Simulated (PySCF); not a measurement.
**NaF (SMILES [F][Na]): wB97X/cc-pVTZ**

What is the vertical singlet–triplet gap of NaF at wB97X/cc-pVTZ? 

Program for the calculation: PySCF 2.14.0.

4 further runs of the same task are left out: 4 set aside as unsound or not needed. Runs told in other sessions of the task aren't counted.

**1. The system as given**

The species is NaF (2 atoms), meant as a singlet with charge 0. As SMILES, `[F][Na]`. The shape is that of a PBE0-D4/def2-TZVP optimisation.

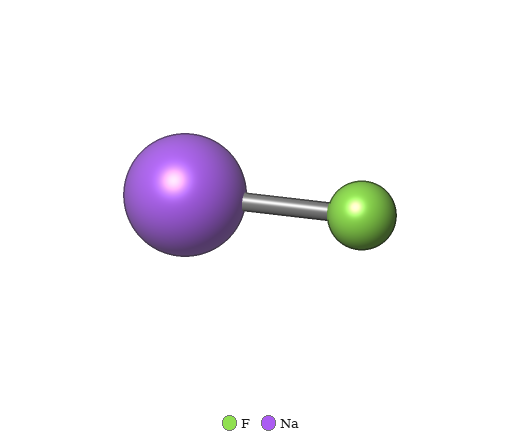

The structure, seen from a chosen angle (fluorine green, sodium purple).

**2. The energy at wB97X/cc-pVTZ**

File job.py:

```python
from pyscf import gto, dft

mol = gto.M(
    atom='''
F     -0.804100     0.240100    -0.422400
Na     0.833600    -0.300300     0.426500
''',
    verbose=4,
    max_memory=1860,
    charge=0,
    basis='cc-pvtz',
)

mf = dft.RKS(mol, xc='wb97x')
mf.conv_tol = 1e-10
mf.grids.level = 5
mf.kernel()
if not mf.converged:
    mf = mf.newton().run(mf.mo_coeff, mf.mo_occ)

etot = mf.e_tot
print('Final energy', etot)
```

Started as:

```bash
$ OMP_NUM_THREADS=1 python job.py
```

The program printed:

```text
PySCF version 2.14.0

[INPUT] num. atoms = 2
[INPUT] num. electrons = 20
[INPUT] charge = 0
[INPUT] spin (= nelec alpha-beta = 2S) = 0
[INPUT] symmetry False subgroup None
[INPUT] Mole.unit = angstrom
[INPUT] Symbol           X                Y                Z      unit          X                Y                Z       unit  Magmom
[INPUT]  1 F     -0.804100000000   0.240100000000  -0.422400000000 AA   -1.519528776763   0.453723242508  -0.798220315016 Bohr   0.0
[INPUT]  2 Na     0.833600000000  -0.300300000000   0.426500000000 AA    1.575275697437  -0.567484755207   0.805968192127 Bohr   0.0

nuclear repulsion = 27.2549436184577
number of shells = 18
number of NR pGTOs = 105
number of NR cGTOs = 64
basis = cc-pvtz
ecp = {}

******** <class 'pyscf.dft.rks.RKS'> ********
method = RKS
initial guess = minao
damping factor = 0
level_shift factor = 0
DIIS = <class 'pyscf.scf.diis.CDIIS'>
diis_start_cycle = 1
diis_space = 8
diis_damp = 0
SCF conv_tol = 1e-10
SCF conv_tol_grad = None
SCF max_cycles = 50
direct_scf = True
direct_scf_tol = 1e-13
XC library pyscf.dft.libxc version 7.0.0
    S. Lehtola, C. Steigemann, M. J.T. Oliveira, and M. A.L. Marques.,  SoftwareX 7, 1–5 (2018)
XC functionals = wb97x
radial grids:
    Treutler-Ahlrichs [JCP 102, 346 (1995); DOI:10.1063/1.469408] (M4) radial grids

becke partition: Becke, JCP 88, 2547 (1988); DOI:10.1063/1.454033
pruning grids: <function nwchem_prune>
grids dens level: 5
symmetrized grids: False
atomic radii adjust function: <function treutler_atomic_radii_adjust>
small_rho_cutoff = 0
Set gradient conv threshold to 1e-05
Initial guess from minao.
tot grids = 84480
init E= -261.878677903047
  HOMO = -0.579284805365312  LUMO = -0.0759491914743471  gap/eV = 13.69646
cycle= 1 E= -262.070551403727  delta_E= -0.192  |g|= 0.82  |ddm|= 0.738
  HOMO = -0.10222068848439  LUMO = -0.000808334965631374  gap/eV = 2.75957
cycle= 2 E= -261.956623201522  delta_E= 0.114  |g|= 1.28  |ddm|= 0.913
  HOMO = -0.327777409495634  LUMO = -0.00308180447363426  gap/eV = 8.83542
cycle= 3 E= -262.188120213685  delta_E= -0.231  |g|= 0.0307  |ddm|= 0.509
  HOMO = -0.331830995523788  LUMO = 0.000252375369505842  gap/eV = 9.03645
cycle= 4 E= -262.188325165705  delta_E= -0.000205  |g|= 0.0176  |ddm|= 0.0372
  HOMO = -0.337375110161967  LUMO = 0.000704622871145588  gap/eV = 9.19962
cycle= 5 E= -262.188379246588  delta_E= -5.41e-05  |g|= 0.00126  |ddm|= 0.0116
  HOMO = -0.337660180958301  LUMO = 0.000727944843861295  gap/eV = 9.20801
cycle= 6 E= -262.188381027587  delta_E= -1.78e-06  |g|= 0.000276  |ddm|= 0.00288
  HOMO = -0.337608881445814  LUMO = 0.000737619100716458  gap/eV = 9.20688
cycle= 7 E= -262.188381132957  delta_E= -1.05e-07  |g|= 8.5e-05  |ddm|= 0.000758
  HOMO = -0.337583236094485  LUMO = 0.000730689777412863  gap/eV = 9.20599
cycle= 8 E= -262.188381141447  delta_E= -8.49e-09  |g|= 1.87e-05  |ddm|= 0.00026
  HOMO = -0.337580004430607  LUMO = 0.000727659526477353  gap/eV = 9.20582
cycle= 9 E= -262.188381141963  delta_E= -5.16e-10  |g|= 3.85e-06  |ddm|= 6.56e-05
  HOMO = -0.337580016194642  LUMO = 0.000727740505757524  gap/eV = 9.20582
cycle= 10 E= -262.188381141982  delta_E= -1.84e-11  |g|= 6.78e-07  |ddm|= 1.17e-05
  HOMO = -0.337580053704256  LUMO = 0.000727738042185067  gap/eV = 9.20582
Extra cycle  E= -262.188381141983  delta_E= -9.09e-13  |g|= 2.66e-07  |ddm|= 1.92e-06
converged SCF energy = -262.188381141983
Final energy -262.18838114198263
```

It took 6 s on 1 thread of Arm Neoverse V1, shared host; peak memory 0.3 GiB.

**3. The triplet at the same level**

File geometry.xyz:

```xyz
2
FNa
F     -0.804100     0.240100    -0.422400
Na     0.833600    -0.300300     0.426500
```

File run.py:

```python
from pyscf import gto, dft

mol = gto.M(
    atom='geometry.xyz',
    max_memory=1860,
    spin=2,
    verbose=4,
    basis='cc-pvtz',
)

ks = dft.UKS(mol, xc='wb97x')
ks.conv_tol = 1e-10
ks.grids.level = 5
ks.kernel()
if not ks.converged:
    ks = ks.newton().run(ks.mo_coeff, ks.mo_occ)

e_tot = ks.e_tot
print('Final energy', e_tot)
```

Started as:

```bash
$ OMP_NUM_THREADS=1 python run.py
```

The program printed:

```text
PySCF version 2.14.0

[INPUT] num. atoms = 2
[INPUT] num. electrons = 20
[INPUT] charge = 0
[INPUT] spin (= nelec alpha-beta = 2S) = 2
[INPUT] symmetry False subgroup None
[INPUT] Mole.unit = angstrom
[INPUT] Symbol           X                Y                Z      unit          X                Y                Z       unit  Magmom
[INPUT]  1 F     -0.804100000000   0.240100000000  -0.422400000000 AA   -1.519528776763   0.453723242508  -0.798220315016 Bohr   0.0
[INPUT]  2 Na     0.833600000000  -0.300300000000   0.426500000000 AA    1.575275697437  -0.567484755207   0.805968192127 Bohr   0.0

nuclear repulsion = 27.2549436184577
number of shells = 18
number of NR pGTOs = 105
number of NR cGTOs = 64
basis = cc-pvtz
ecp = {}

******** <class 'pyscf.dft.uks.UKS'> ********
method = UKS
initial guess = minao
damping factor = 0
level_shift factor = 0
DIIS = <class 'pyscf.scf.diis.CDIIS'>
diis_start_cycle = 1
diis_space = 8
diis_damp = 0
SCF conv_tol = 1e-10
SCF conv_tol_grad = None
SCF max_cycles = 50
direct_scf = True
direct_scf_tol = 1e-13
number electrons alpha = 11  beta = 9
XC library pyscf.dft.libxc version 7.0.0
    S. Lehtola, C. Steigemann, M. J.T. Oliveira, and M. A.L. Marques.,  SoftwareX 7, 1–5 (2018)
XC functionals = wb97x
radial grids:
    Treutler-Ahlrichs [JCP 102, 346 (1995); DOI:10.1063/1.469408] (M4) radial grids

becke partition: Becke, JCP 88, 2547 (1988); DOI:10.1063/1.454033
pruning grids: <function nwchem_prune>
grids dens level: 5
symmetrized grids: False
atomic radii adjust function: <function treutler_atomic_radii_adjust>
small_rho_cutoff = 0
Set gradient conv threshold to 1e-05
tot grids = 84480
init E= -261.878677903047
[... the frontier-level lines of each cycle are left out ...]



cycle= 1 E= -261.972293741503  delta_E= -0.0936  |g|= 0.135  |ddm|= 0.758


cycle= 2 E= -261.978906531096  delta_E= -0.00661  |g|= 0.0471  |ddm|= 0.138


cycle= 3 E= -261.979704284686  delta_E= -0.000798  |g|= 0.024  |ddm|= 0.0594


cycle= 4 E= -261.979973807951  delta_E= -0.00027  |g|= 0.00397  |ddm|= 0.034


cycle= 5 E= -261.980048164333  delta_E= -7.44e-05  |g|= 0.00157  |ddm|= 0.0305


cycle= 6 E= -261.980069225797  delta_E= -2.11e-05  |g|= 0.000559  |ddm|= 0.0179


cycle= 7 E= -261.980072166222  delta_E= -2.94e-06  |g|= 0.000194  |ddm|= 0.00535


cycle= 8 E= -261.980072519032  delta_E= -3.53e-07  |g|= 6.72e-05  |ddm|= 0.00153


cycle= 9 E= -261.980072555182  delta_E= -3.61e-08  |g|= 1.15e-05  |ddm|= 0.000984


cycle= 10 E= -261.980072555879  delta_E= -6.97e-10  |g|= 4.18e-06  |ddm|= 0.000153


cycle= 11 E= -261.980072555953  delta_E= -7.46e-11  |g|= 3.01e-06  |ddm|= 3.01e-05


Extra cycle  E= -261.980072555987  delta_E= -3.3e-11  |g|= 2.88e-06  |ddm|= 5.94e-06
converged SCF energy = -261.980072555987  <S^2> = 2.0019121  2S+1 = 3.0012745
Final energy -261.9800725559865
```

Run time: 9.3 s. Hardware: 1 thread of Arm Neoverse V1, shared host; peak memory 0.31 GiB.

**4. Outcome**

Level: wB97X/cc-pVTZ.

| quantity | value |
| --- | --- |
| singlet: total energy | -262.18838 Eh |
| singlet: dipole moment | 8.05 D |
| singlet: HOMO energy | -9.19 eV |
| singlet: LUMO energy | 0.02 eV |
| singlet: HOMO–LUMO gap | 9.21 eV |
| triplet: total energy | -261.98007 Eh |
| triplet: dipole moment | 2.78 D |
| triplet: HOMO energy (highest over α and β) | -4.55 eV |
| triplet: ⟨S²⟩ | 2.002 |
| vertical energy of the triplet above the singlet | 5.668 eV |

In words: At this shape the triplet lies 5.67 eV (131 kcal/mol) above the singlet.
